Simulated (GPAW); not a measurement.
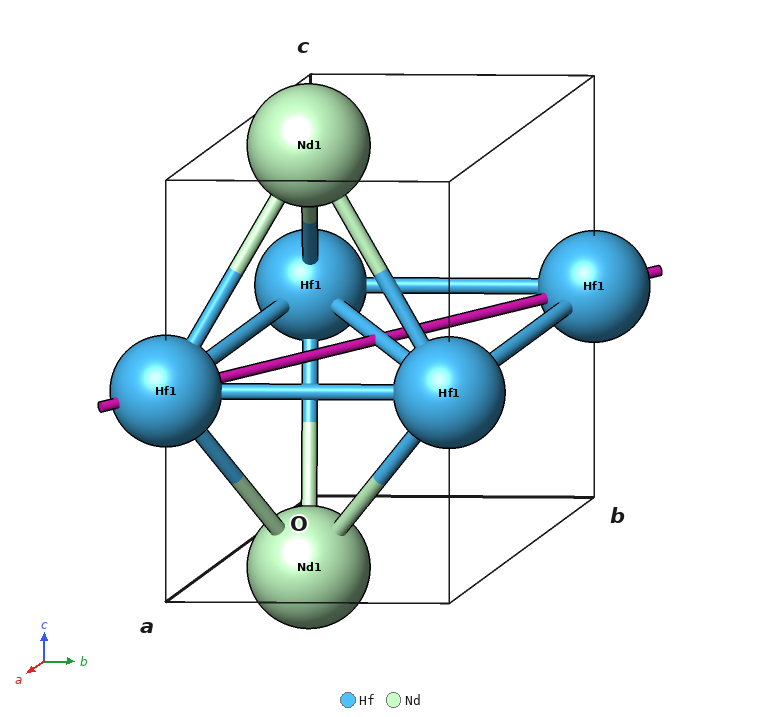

For NdHf, a cell listed in the Materials Project, as set up for an electronic-structure calculation: the coloured rod is the axis of a symmetry operation of the crystal. Symmetry computed with spglib at a tolerance of 0.002 Å; standard conventional cell.

a = 3.383 Å, b = 3.383 Å, c = 5.592 Å, α = 90.00°, β = 90.00°, γ = 120.00°.

```
atom       x       y       z
 Hf1  0.0000  0.0000  0.5000
 Nd1  0.6667  0.3333  0.0000
```

Take the operation x, y, z → −y+1, −x+1, −z+1.

Q: What kind of operation is it, and where does it lie?

A: It is a 2-fold rotation, about the line along [−1 1 0] through (1/2, 1/2, 1/2).

Q: Onto which atom does it carry each atom (up to whole multiples of a, b and c)?

A: Hf1 → Hf1, Nd1 → Nd1.

Q: What is the crystal's space group?

A: P-6m2 (No. 187).

The PBE single point behind this (2 atoms in its input) took 4.2 min on one thread of Arm Neoverse V1. The host was shared, so the time is rough.
